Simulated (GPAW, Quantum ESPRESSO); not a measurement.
Consider KClO3 (R3m).

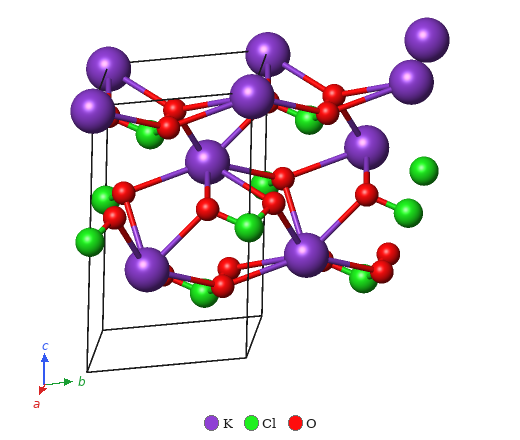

The structure (potassium purple, chlorine green, oxygen red). Bonds to atoms that aren't drawn are left out. 1×2×1 conventional cells are drawn. Some periodic images of atoms are drawn too.

```xyz
5
Lattice="2.9120 1.6812 3.0349 -2.9120 1.6812 3.0349 0.0000 -3.3625 3.0349" Properties=species:S:1:pos:R:3 pbc="T T T"
K     0.0000    0.0000    8.9359
Cl    0.0000    0.0000    4.4534
O     0.0000   -1.3992    5.0208
O    -1.2117    0.6996    5.0208
O     1.2117    0.6996    5.0208
```

Absorber: atom 3, with 1 Cl at 1.51 Å (terminal, site symmetry m). Method: Quantum ESPRESSO XSpectra, LDA, full core hole (charged cell), 10-atom cell with 5.8 Å between holes, 5×5×5 k points, dipole transitions, Lorentzian half width 0.3 eV up to 4 eV, rising linearly to 2.5 eV at 25 eV (counted from xe0, 1.4 eV below the zero used here).

**Question.** What does the O K edge look like?

Main maxima up to 24 eV above the zero (height): 0.2 eV (5.79), 1.2 eV (2.69), 7.1 eV (0.99) and 19.5 eV (0.80). A K edge sees empty p states on the absorber. The total-energy difference plus the lowest empty eigenvalue puts the zero at 535.95 eV. One term is added: -8.83 eV, since the hole is spin-paired here and a spin-polarised one costs that much less in the free atom (computed apart). The photon energy is then 527.12 eV. The functional and the charged cell's background leave an error in such absolute values: in the free atom LDA prices this hole 4.1 eV below PBE (computed apart), and PBE is itself good to a few eV.

The O K spectrum (energy from the lowest empty level; intensity scaled to a mean of 1 over the first 20 eV; the points at xe0, where the cut of filled states can leave a spike, are interpolated; polarised curves are means over the symmetry-equivalent atoms):

```
E (eV)  isotropic  ε ⊥ c  ε ∥ c
  -2.0       0.15   0.18   0.09
  -0.5       1.09   1.34   0.58
   1.0       2.39   3.14   0.91
   2.5       0.56   0.58   0.52
   4.0       0.63   0.64   0.63
   5.5       0.88   1.00   0.65
   7.0       0.99   1.11   0.73
   8.5       0.87   0.87   0.87
  10.0       0.91   0.87   1.00
  11.5       0.90   0.82   1.06
  13.0       0.75   0.68   0.90
  14.5       0.66   0.66   0.66
  16.0       0.67   0.71   0.59
  17.5       0.74   0.77   0.69
  19.0       0.79   0.80   0.79
  20.5       0.78   0.79   0.78
  22.0       0.75   0.75   0.74
  23.5       0.70   0.71   0.69
  25.0       0.64   0.65   0.63
  26.5       0.60   0.61   0.58
  28.0       0.57   0.58   0.55
  29.5       0.56   0.57   0.55
  31.0       0.54   0.55   0.54
```

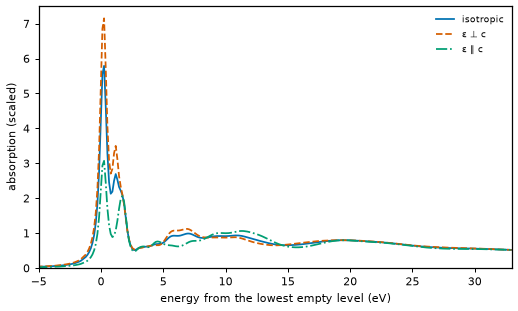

The O K edge.

The holes are only 5.8 Å apart, so the shape is probably not converged with cell size; no larger cell was run here. The structure is a computed Materials Project entry and may be a hypothetical form.

Wall times in the study that this comes from, which may hold more runs than are used here (LDA, KClO3), on shared hosts:

| program | run | atoms | k-mesh | cutoff | spectrum's k-mesh | empty bands | core hole | hardware | wall time |
| --- | --- | --- | --- | --- | --- | --- | --- | --- | --- |
| Quantum ESPRESSO's pw.x | SCF | 5 | 6×6×6 | 50 Ry | – | – | – | 4 MPI ranks of Arm Neoverse N1 | 49 s |
| Quantum ESPRESSO's xspectra.x | absorption spectrum | 5 | 5×5×5 | 50 Ry | – | – | – | 4 MPI ranks of Arm Neoverse N1 | 2.2 min |
| Quantum ESPRESSO's xspectra.x | a stored spectrum broadened anew | 5 | 5×5×5 | 50 Ry | – | – | – | 1 thread of Arm Neoverse N1 | 7.3 s |
| Quantum ESPRESSO's pw.x | SCF | 10 | 4×4×4 | 50 Ry | – | – | – | 4 MPI ranks of Arm Neoverse N1 | 93 s |
| Quantum ESPRESSO's ld1.x | pseudopotential | 10 | – | – | – | – | FCH | 1 thread of Arm Neoverse N1 | 0.69 s |
| Quantum ESPRESSO's pw.x | SCF | 10 | 4×4×4 | 50 Ry | – | – | FCH | 4 MPI ranks of Arm Neoverse N1 | 1.7 min |
| Quantum ESPRESSO's xspectra.x | absorption spectrum | 10 | 5×5×5 | 50 Ry | – | – | FCH | 4 MPI ranks of Arm Neoverse N1 | 7.6 min |
| Quantum ESPRESSO's xspectra.x | a stored spectrum broadened anew | 10 | 5×5×5 | 50 Ry | – | – | FCH | 1 thread of Arm Neoverse N1 | 7.3 s |
| Quantum ESPRESSO's pw.x | SCF | 10 | 4×4×4 | 50 Ry | – | – | XCH | 4 MPI ranks of Arm Neoverse N1 | 1.7 min |

Each time is that of one step. Some steps read the files of earlier runs, which need not all be listed here.

[Banner, clock and machine lines of the logs are left out without a mark of their own.]

[Logs are printed without paths, hosts, clocks, repeated set-up lines and the standing remarks that a program may print on its own settings, such as how far it seeks lower states.]

[Hosts, paths, dates, database ids (printed as entryN), source tags and the programs' standing remarks are cut or masked in the printed files.]

[Lists of maxima count a maximum above −3 eV only where it reaches 4 % of the highest in the window and stands out from its surroundings by 2 % of it (1.5 % where it reaches 55 %); shoulders and weaker maxima are passed over, and of the rest the first, up to two pre-edge ones and the few strongest are named.]

[This study's Quantum ESPRESSO runs used version 7.5.]
